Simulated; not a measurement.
**ZrSiO4 (I4_1/a): converging the G0W0 gap**

How do accuracy and time trade against each other in G0W0 on ZrSiO4 (I4_1/a)?

Main program and level: unnamed code; G0W0 on LDA, plane waves, PAW; PAW set soft_1.

**1. Starting point**

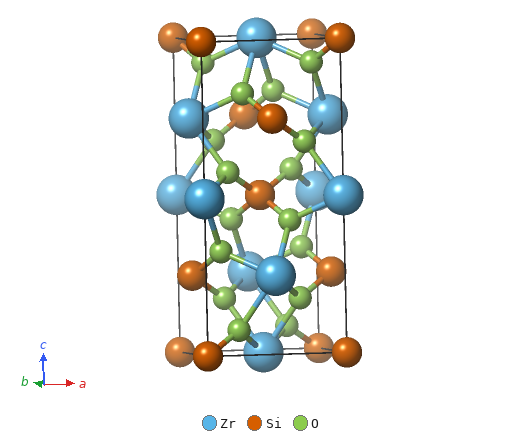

The starting structure, seen slightly off an axis (zirconium blue, silicon orange, oxygen green). This picture shows the conventional cell, with its axes. Bonds to atoms that aren't drawn are left out. Some periodic images of atoms are drawn too.

Geometry: measured cell, ions relaxed with LDA. The runs that relaxed it are not among those shown.

**2. 106 empty bands, screening to 54 eV**

Now the one-shot GW correction: screening in the RPA, then the self-energy of the levels asked for. This step takes PAW set soft_1 files.

input.yaml reads:

```yaml
crystal:
  lattice:
    - [-2.367, 2.367, 5.255]
    - [2.367, -2.367, 5.255]
    - [2.367, 2.367, -5.255]
  atoms:
    - { symbol: Zr, position: [0.5, 0.5, 0.0] }
    - { symbol: Zr, position: [0.25, 0.75, 0.5] }
    - { symbol: Si, position: [0.0, 0.0, 0.0] }
    - { symbol: Si, position: [0.75, 0.25, 0.5] }
    - { symbol: O, position: [0.2361083214, 0.3372749284, 0.418082144] }
    - { symbol: O, position: [0.0872749284, 0.1691927844, 0.601166607] }
    - { symbol: O, position: [0.9191927844, 0.8180261774, 0.581917856] }
    - { symbol: O, position: [0.5680261774, 0.4861083214, 0.398833393] }
    - { symbol: O, position: [0.5138916786, 0.9127250716, 0.081917856] }
    - { symbol: O, position: [0.6627250716, 0.0808072156, 0.898833393] }
    - { symbol: O, position: [0.8308072156, 0.4319738226, 0.918082144] }
    - { symbol: O, position: [0.1819738226, 0.7638916786, 0.101166607] }
kpoints:
  mp_grid: { grid: [4, 4, 4] }
hamiltonian:
  xc: lda
  pseudopotentials: { kind: paw, paw: { folder: soft_1 }, xc_functional: pbe }
scf:
  occupations: { method: fixed }
gw:
  n_empty_bands: 106
  ecut_chi: 54
  qp_bands: [v4, c4]
  qp_kpoints: band_edges
  screening: { model: contour_deformation }
```

Command:

```console
dft run input.yaml --threads 3 --pin off --max-ram 92160MiB --backend cuda --events-out ev --progress --plain --runs-dir out --devices 1 --max-vram 13GiB
```

Numbers of over 12 decimals in the logs are rounded to 6 here.

What it wrote:

```text
GPUs: using 1 of 1 available (devices: 1).
Engine: dft, x86_64-unknown-linux-gnu
Pseudopotentials: kind: paw
Pseudopotential: Zr, paw, valence charge 12, recommended cutoff 420 eV (normal), soft_1/Zr.paw
Pseudopotential: Si, paw, valence charge 4, recommended cutoff 420 eV (normal), soft_1/Si.paw
Pseudopotential: O, paw, valence charge 6, recommended cutoff 420 eV (normal), soft_1/O.paw
Functional definition: SPW92
  exchange = slater_x
  correlation = pw_c
device memory: the entry about to start is reckoned to put 3.6 GiB on a device that reports 58.2 GiB free (of which the cap on the GPU budget leaves the run 13.0 GiB)
GPU FFT provider: cuFFT
GPU libraries: cuBLAS 13.8.2, cuFFT 12.4.0, cuSOLVER 12.3.4
Crystal: 12 atoms, lattice volume = 117.769 Å³
Basis set: ecut = 420 eV, 2273 PW (Γ)
Bands: 52, of which v1, the nominal top of the filled ones, is band 40 counted from 1 (39 counted from 0)
Symmetry: 8 space group operations
Space group: I41/a (ITA 88), of the structure as read, at distance tolerance 4.9e-5 Å
k-points: 14 of 64
Non-local potential: Zr, projectors of the file, l = 0: 3, l = 1: 2, l = 2: 2, l = 3: 1
Non-local potential: Si, projectors of the file, l = 0: 2, l = 1: 2, l = 2: 1
Non-local potential: O, projectors of the file, l = 0: 2, l = 1: 2, l = 2: 1
PAW form: soft (Blöchl's): semilocal exchange-correlation on the pseudo side does not see the compensation charge
PAW frozen core: Zr, regenerated for the run's functional, and the local potential with it (the file was generated under x = pbe(κ = 0.804, μ = 0.219515), c = pbe(β = 0.066725))
PAW frozen core: Si, regenerated for the run's functional, and the local potential with it (the file was generated under x = pbe(κ = 0.804, μ = 0.219515), c = pbe(β = 0.066725))
PAW frozen core: O, regenerated for the run's functional, and the local potential with it (the file was generated under x = pbe(κ = 0.804, μ = 0.219515), c = pbe(β = 0.066725))
PAW one-centre angular grid: Zr, 590 points (default); XC on 64 Gauss nodes
PAW one-centre angular grid: Si, 110 points (default); XC on 64 Gauss nodes
PAW one-centre angular grid: O, 110 points (default); XC on 64 Gauss nodes
Initial density: superposition of atomic densities (chi_scale 0.1, normalization cell, long waves kept (reshape's long-wave potential 0.02 eV rms))
Initial wavefunctions: pseudopotential atomic-orbital guess
GPU buffer pool allocated for 91125 grid points (all kernels)
GPU transforms: local potential and band sums: pruned to the plane-wave sphere, on 45×45×45
Functional: x = slater, c = lda
SCF iter   1: F=—  HF=-13835.784551 eV  |F-HF|=—  |Δ(HF+E_count)|=         —  Δρ=8.39e-2  dr2=9.88e0  ethr=3.10e-3  ⟨swp⟩=4.6  Hψ=2537  notcnv=0  defer=139
preconditioner: auto → Resta (q_TF=auto, 2.558 Å⁻¹)  ε∞=4.4  [insulator: Δε(μ)=4.003 eV  Ē_g=16.148 eV  n_scr=32 (ndim 8)  ℏωp=29.8 eV  f_vac=0.000  ε∞_Penn≈4.4]
SCF iter   2: F=—  HF=-13833.446029 eV  |F-HF|=—  |Δ(HF+E_count)|=    2.34e0  Δρ=3.99e-2  dr2=1.97e0  ethr=3.10e-3  ⟨swp⟩=2.1  Hψ=1305  notcnv=0  defer=127
SCF iter   3: F=—  HF=-13832.984764 eV  |F-HF|=—  |Δ(HF+E_count)|=   4.61e-1  Δρ=1.48e-2  dr2=2.48e-1  ethr=2.46e-3  ⟨swp⟩=2.3  Hψ=1040  notcnv=0  defer=128
SCF iter   4: F=—  HF=-13832.933891 eV  |F-HF|=—  |Δ(HF+E_count)|=   5.09e-2  Δρ=4.64e-3  dr2=1.46e-2  ethr=3.10e-4  ⟨swp⟩=2.0  Hψ=1108  notcnv=0  defer=140
SCF iter   5: F=—  HF=-13832.932709 eV  |F-HF|=—  |Δ(HF+E_count)|=   1.18e-3  Δρ=5.53e-4  dr2=4.60e-4  ethr=1.83e-5  ⟨swp⟩=2.1  Hψ=1036  notcnv=0  defer=140
SCF iter   6: F=—  HF=-13832.932737 eV  |F-HF|=—  |Δ(HF+E_count)|=   2.81e-5  Δρ=1.60e-4  dr2=3.27e-5  ethr=5.75e-7  ⟨swp⟩=2.0  Hψ=1022  notcnv=0  defer=138
SCF iter   7: F=—  HF=-13832.932732 eV  |F-HF|=—  |Δ(HF+E_count)|=   5.25e-6  Δρ=2.26e-5  dr2=4.99e-7  ethr=4.08e-8  ⟨swp⟩=2.3  Hψ=1191  notcnv=0  defer=106
SCF iter   8: F=-13832.932732 eV  HF=-13832.932732 eV  |F-HF|=1.41e-9  |Δ(HF+E_count)|=   5.05e-8  Δρ=3.09e-6  dr2=9.54e-9  ethr=1.25e-10  ⟨swp⟩=12.2  Hψ=3295  notcnv=0
SCF 1 converged in 8 iterations: F = -13832.932732 eV  dr2 = 9.54e-9
  greatest PAW one-centre occupation: 0.994 electrons in one spin orbital (limit 2), on the Zr atom at site 1 (counted from 0), in its partial waves of l = 0
device memory: the entry about to start is reckoned to put 4.5 GiB on a device that reports 58.1 GiB free (of which the cap on the GPU budget leaves the run 13.0 GiB)
NSCF: frozen V_eff on 14 k-points
the band table was solved once the SCF had ended and its energy, with any forces and stress, was formed, with the checks that follow a solve (2952 applications of the Hamiltonian). They found nothing against the state; the energy, forces and stress were not computed again (output.eigenvalues in the input reference)
device memory: the entry about to start is reckoned to put 3.9 GiB on a device that reports 58.1 GiB free (of which the cap on the GPU budget leaves the run 13.0 GiB)
NSCF: frozen V_eff on 14 k-points
G₀W₀ screening: q 1/14
[... further progress lines ...]
device memory: the entry about to start is reckoned to put 1.0 GiB on a device that reports 43.8 GiB free (of which the cap on the GPU budget leaves the run 13.0 GiB)
NSCF: frozen V_eff on 1 k-points
device memory: the entry about to start is reckoned to put 1.0 GiB on a device that reports 43.8 GiB free (of which the cap on the GPU budget leaves the run 13.0 GiB)
NSCF: frozen V_eff on 1 k-points
SCF converged after 8 iterations
Free energy (F): -13832.932732 eV
Harris-Foulkes:  -13832.932732 eV  (|F-HF|=1.41e-9)
Internal energy: -13832.932732 eV  (E = F + TS)
E sigma→0 (E₀):  -13832.932732 eV
Fermi energy:    9.749358 eV
--- Per-component energies (eV) ---
  E_band       = -146.649630
  E_kinetic    = 2079.865015
  E_local      = -3610.702952  (includes V_loc(G=0)·N_el)
  E_nonlocal   = 631.061188
  E_hartree    = 1252.737659
  E_xc         = -989.865940
  E_vxc        = -1195.250877  (∫ρ·V_xc dr)
  E_paw        = -7904.016226  (= ΣΔE_a)
  E_vpaw       = -557.101702  (= ΣTr[D̂ρ^β])
  E_aug_tail   = 0.006592  (compensation charges beyond the density's cutoff)
  E_ewald      = -5293.702901
  E_core_change = 1.684834  (= ΣΔE_core)
  E_smearing   = -0.000000  (= −TS)
  E_closure    = 0.000000  (closes the sum)
  Σ components = -13832.932732   (vs F -13832.932732, Δ=0.00e0)
--- Band table (eV; the first three rows and the last of 14) ---
  k-point 0: bands = [... 36 lower, 8.9070, 9.3545, 9.7494, 9.7494, 14.0488, 14.6658, 15.6024, 15.6502, ... 8 higher]
  k-point 1: bands = [... 36 lower, 8.7610, 9.1254, 9.2407, 9.2693, 14.0949, 14.3670, 15.0894, 15.2975, ... 8 higher]
  k-point 2: bands = [... 36 lower, 9.0716, 9.0716, 9.2300, 9.2300, 14.0388, 14.0388, 14.9396, 14.9396, ... 8 higher]
  k-point 13: bands = [... 36 lower, 8.9864, 8.9864, 9.6264, 9.6264, 14.2739, 14.2739, 15.5236, 15.5236, ... 8 higher]
--- G₀W₀: contour deformation, 5 samples at zero and on the imaginary axis and 1 off it, 64 q-points, 106 empty bands' worth ---
  eigenvalues of the whole cell's RPA ε∞ on this k-mesh (on a slab, of 1 + 4πα/V) = 4.4954, 4.5454, 4.5454; static W/v taken at q = 0 is 0.220682
  gw.qp_kpoints: band_edges: 14 of 14 stored k-points solved, in 1 pass; an edge of the gap read off the rows below is read off those points alone
    ik  band        ε_KS         Σx   Σc(E_QP)       V_xc       Z   E_QP_lin       E_QP  E_QP is
     0    37      8.9070   -25.9234     5.0958   -20.4601  0.7734     8.5379     8.5396  root
     0    38      9.3545   -26.8921     5.0087   -21.6439  0.7828     9.1144     9.1150  root
     0    39      9.7494   -26.7169     5.0551   -21.4033  0.7800     9.4901     9.4908  root
     0    40      9.7494   -26.7169     5.0551   -21.4033  0.7800     9.4901     9.4908  root
     0    41     14.0488   -11.2467    -4.9143   -18.1099  0.8059    16.0455    15.9977  root
     0    42     14.6658   -11.8995    -4.9396   -18.8208  0.7995    16.7030    16.6476  root
     0    43     15.6024   -13.4465    -4.7703   -20.2642  0.7968    17.7089    17.6499  root
     0    44     15.6502   -12.4244    -4.7205   -19.1456  0.8021    17.7051    17.6508  root
     1    37      8.7610   -25.9538     5.1393   -20.4072  0.7730     8.3516     8.3537  root
     1    38      9.1254   -26.2053     5.0805   -20.7942  0.7760     8.7934     8.7947  root
     1    39      9.2407   -26.5286     5.0118   -21.2332  0.7797     8.9562     8.9571  root
     1    40      9.2693   -25.7799     4.8919   -20.5908  0.7776     8.9712     8.9722  root
     1    41     14.0949   -11.7413    -4.7270   -18.4058  0.8051    16.0788    16.0325  root
     1    42     14.3670   -11.4536    -4.9189   -18.3236  0.8035    16.3685    16.3182  root
     1    43     15.0894   -12.3359    -4.7881   -19.1052  0.8070    17.1188    17.0706  root
     1    44     15.2975   -12.1034    -4.8882   -19.0023  0.8070    17.3595    17.3082  root
     2    37      9.0716   -26.2950     5.1470   -20.7945  0.7754     8.7165     8.7180  root
     2    38      9.0716   -26.2950     5.1470   -20.7945  0.7754     8.7165     8.7180  root
     2    39      9.2300   -26.1726     4.9813   -20.8906  0.7778     8.9283     8.9293  root
     2    40      9.2300   -26.1726     4.9813   -20.8906  0.7778     8.9283     8.9293  root
     2    41     14.0388   -11.3584    -4.7780   -18.0598  0.8070    16.0075    15.9623  root
     2    42     14.0388   -11.3584    -4.7780   -18.0598  0.8070    16.0075    15.9623  root
     2    43     14.9396   -11.6392    -4.8368   -18.4263  0.8117    16.9347    16.8899  root
     2    44     14.9396   -11.6392    -4.8368   -18.4263  0.8117    16.9347    16.8899  root
[...]
13    37      8.9864   -26.0752     4.8889   -20.9283  0.7797     8.7276     8.7283  root
    13    38      8.9864   -26.0752     4.8889   -20.9283  0.7797     8.7276     8.7283  root
    13    39      9.6264   -26.5540     5.0593   -21.2123  0.7783     9.3431     9.3440  root
    13    40      9.6264   -26.5540     5.0593   -21.2123  0.7783     9.3431     9.3440  root
    13    41     14.2739   -11.3737    -4.9834   -18.3245  0.8034    16.2926    16.2413  root
    13    42     14.2739   -11.3737    -4.9834   -18.3245  0.8034    16.2926    16.2413  root
    13    43     15.5236   -12.7292    -4.8534   -19.6351  0.8002    17.6343    17.5761  root
    13    44     15.5236   -12.7292    -4.8534   -19.6351  0.8002    17.6343    17.5761  root
```

Elapsed: 31 s, on 1 × NVIDIA H100 80GB HBM3 (shared by 6 runs) with 3 threads of AMD EPYC 7R13 (Zen 3), shared host; peak memory 1.1 GiB.

This step gave:

```
bands summed                                 : 146
RPA ε∞ on this mesh (eigenvalues)            : 4.495, 4.545, 4.545
plane waves in the screening matrix          : 107
q-points in the mesh                         : 64
G0W0 gap on the mesh                         : 6.399 eV
k of the valence top                         : 0, 0, 0
k of the conduction bottom                   : 0, 0.25, -0.5
starting gap on the mesh                     : 4.231 eV
Z at the valence top                         : 0.7800
Z at the conduction bottom                   : 0.8096
least direct G0W0 gap on the computed points : 6.507 eV
```

The gap on the mesh goes from 4.23 eV to 6.40 eV, a correction of +2.17 eV. Between the two edge states, bare exchange in place of the xc potential would open the gap by 12.05 eV, and correlation takes back 9.88 eV.

**3. 300 empty bands, screening to 108 eV**

Bands and screening cutoff are moved together, since each hides the error of the other.

input.yaml: that of step 2 with these lines changed.

```diff
@@ -26,4 +26,4 @@
 gw:
-  n_empty_bands: 106
-  ecut_chi: 54
+  n_empty_bands: 300
+  ecut_chi: 108
   qp_bands: [v4, c4]
```

What it wrote:

```text
GPUs: using 1 of 1 available (devices: 1).
[...]
GPU FFT provider: cuFFT
GPU libraries: cuBLAS 13.8.2, cuFFT 12.4.0, cuSOLVER 12.3.4
Crystal: 12 atoms, lattice volume = 117.769 Å³
Basis set: ecut = 420 eV, 2273 PW (Γ)
Bands: 52, of which v1, the nominal top of the filled ones, is band 40 counted from 1 (39 counted from 0)
Symmetry: 8 space group operations
[...]
k-points: 14 of 64
[...]
GPU buffer pool allocated for 91125 grid points (all kernels)
[...]
SCF iter   1: F=—  HF=-13835.784551 eV  |F-HF|=—  |Δ(HF+E_count)|=         —  Δρ=8.39e-2  dr2=9.88e0  ethr=3.10e-3  ⟨swp⟩=4.6  Hψ=2537  notcnv=0  defer=139
[...]
SCF iter   8: F=-13832.932732 eV  HF=-13832.932732 eV  |F-HF|=1.41e-9  |Δ(HF+E_count)|=   5.05e-8  Δρ=3.09e-6  dr2=9.54e-9  ethr=1.25e-10  ⟨swp⟩=12.2  Hψ=3295  notcnv=0
SCF 1 converged in 8 iterations: F = -13832.932732 eV  dr2 = 9.54e-9
[...]
NSCF: frozen V_eff on 14 k-points
[...]
G₀W₀ screening: q 1/14
[... further progress lines ...]
[...]
SCF converged after 8 iterations
Free energy (F): -13832.932732 eV
[...]
Internal energy: -13832.932732 eV  (E = F + TS)
E sigma→0 (E₀):  -13832.932732 eV
Fermi energy:    9.749358 eV
[...]
--- Band table (eV; the first three rows and the last of 14) ---
  k-point 0: bands = [... 36 lower, 8.9070, 9.3545, 9.7494, 9.7494, 14.0488, 14.6658, 15.6024, 15.6502, ... 8 higher]
  k-point 1: bands = [... 36 lower, 8.7610, 9.1254, 9.2407, 9.2693, 14.0949, 14.3670, 15.0894, 15.2975, ... 8 higher]
  k-point 2: bands = [... 36 lower, 9.0716, 9.0716, 9.2300, 9.2300, 14.0388, 14.0388, 14.9396, 14.9396, ... 8 higher]
  k-point 13: bands = [... 36 lower, 8.9864, 8.9864, 9.6264, 9.6264, 14.2739, 14.2739, 15.5236, 15.5236, ... 8 higher]
[...]
0    37      8.9070   -25.9234     4.8522   -20.4601  0.7658     8.2911     8.2959  root
     0    38      9.3545   -26.8921     4.7202   -21.6439  0.7749     8.8235     8.8265  root
     0    39      9.7494   -26.7169     4.7899   -21.4033  0.7711     9.2227     9.2257  root
     0    40      9.7494   -26.7169     4.7899   -21.4033  0.7711     9.2227     9.2257  root
     0    41     14.0488   -11.2467    -5.3291   -18.1099  0.8000    15.6116    15.5828  root
     0    42     14.6658   -11.8995    -5.3556   -18.8208  0.7929    16.2652    16.2316  root
     0    43     15.6024   -13.4465    -5.1999   -20.2642  0.7892    17.2551    17.2202  root
     0    44     15.6502   -12.4244    -5.1450   -19.1456  0.7953    17.2582    17.2263  root
[...]
13    41     14.2739   -11.3737    -5.4013   -18.3245  0.7973    15.8543    15.8235  root
    13    42     14.2739   -11.3737    -5.4013   -18.3245  0.7973    15.8543    15.8235  root
    13    43     15.5236   -12.7292    -5.2898   -19.6351  0.7932    17.1738    17.1396  root
    13    44     15.5236   -12.7292    -5.2898   -19.6351  0.7932    17.1738    17.1396  root
```

Run time: 36 s. Hardware: 1 × NVIDIA H100 80GB HBM3 (shared by 6 runs) with 3 threads; peak memory 1.4 GiB.

Numbers from this step:

```
bands summed                                 : 340
RPA ε∞ on this mesh (eigenvalues)            : 4.412, 4.488, 4.488
plane waves in the screening matrix          : 297
q-points in the mesh                         : 64
G0W0 gap on the mesh                         : 6.259 eV
k of the valence top                         : 0, 0, 0
k of the conduction bottom                   : 0, 0.25, -0.5
starting gap on the mesh                     : 4.231 eV
Z at the valence top                         : 0.7711
Z at the conduction bottom                   : 0.8039
least direct G0W0 gap on the computed points : 6.357 eV
```

Against the run with 4×4×4 mesh, 106 empty bands, screening to 54 eV, PAW set soft_1 files, the gap moves by −0.14 eV.

**4. 645 empty bands, screening to 180 eV**

input.yaml: that of step 3 with these lines changed.

```diff
@@ -26,4 +26,4 @@
 gw:
-  n_empty_bands: 300
-  ecut_chi: 108
+  n_empty_bands: 645
+  ecut_chi: 180.0
   qp_bands: [v4, c4]
```

What it wrote:

```text
GPUs: using 1 of 1 available (devices: 1).
[...]
GPU FFT provider: cuFFT
GPU libraries: cuBLAS 13.8.2, cuFFT 12.4.0, cuSOLVER 12.3.4
Crystal: 12 atoms, lattice volume = 117.769 Å³
Basis set: ecut = 420 eV, 2273 PW (Γ)
Bands: 52, of which v1, the nominal top of the filled ones, is band 40 counted from 1 (39 counted from 0)
Symmetry: 8 space group operations
[...]
k-points: 14 of 64
[...]
0    44     15.6502   -12.4244    -5.3497   -19.1456  0.7932    17.0451    17.0215  root
[...]
13    41     14.2739   -11.3737    -5.5764   -18.3245  0.7955    15.6723    15.6483  root
    13    42     14.2739   -11.3737    -5.5764   -18.3245  0.7955    15.6723    15.6483  root
    13    43     15.5236   -12.7292    -5.4971   -19.6351  0.7910    16.9578    16.9323  root
    13    44     15.5236   -12.7292    -5.4971   -19.6351  0.7910    16.9578    16.9323  root
[key lines of the parts left out:]
SCF converged after 8 iterations
Free energy (F): -13832.932732 eV
Fermi energy:    9.749358 eV
```

The job ended after 68 s (1 × NVIDIA H100 80GB HBM3 (shared by 6 runs) with 3 threads; peak memory 2.4 GiB).

This step gave:

* bands summed: 685
* RPA ε∞ on this mesh (eigenvalues): 4.391, 4.454, 4.454
* plane waves in the screening matrix: 631
* G0W0 gap on the mesh: 6.351 eV
* k of the valence top: 0, 0, 0
* k of the conduction bottom: 0, 0.25, -0.5
* starting gap on the mesh: 4.231 eV
* least direct G0W0 gap on the computed points: 6.445 eV

Against the run with 4×4×4 mesh, 300 empty bands, screening to 108 eV, PAW set soft_1 files, the gap moves by +0.09 eV.

(Part 1 of 2 ends here.)

[Paths, hosts, dates, memory and timing lines, banners, echoed tables and standing remarks are left out of the program output.]

[Logs are printed without paths, hosts, clocks, repeated set-up lines and the standing remarks that a program may print on its own settings, such as how far it seeks lower states.]

[Runs of the session that timed out or met a known fault of the program may be left out.]

[Cells called generated may have been cut or substituted from an entry of the Crystallography Open Database or the Materials Project.]

[Hosts, paths, dates, database ids (printed as entryN), source tags and the programs' standing remarks are cut or masked in the printed files.]
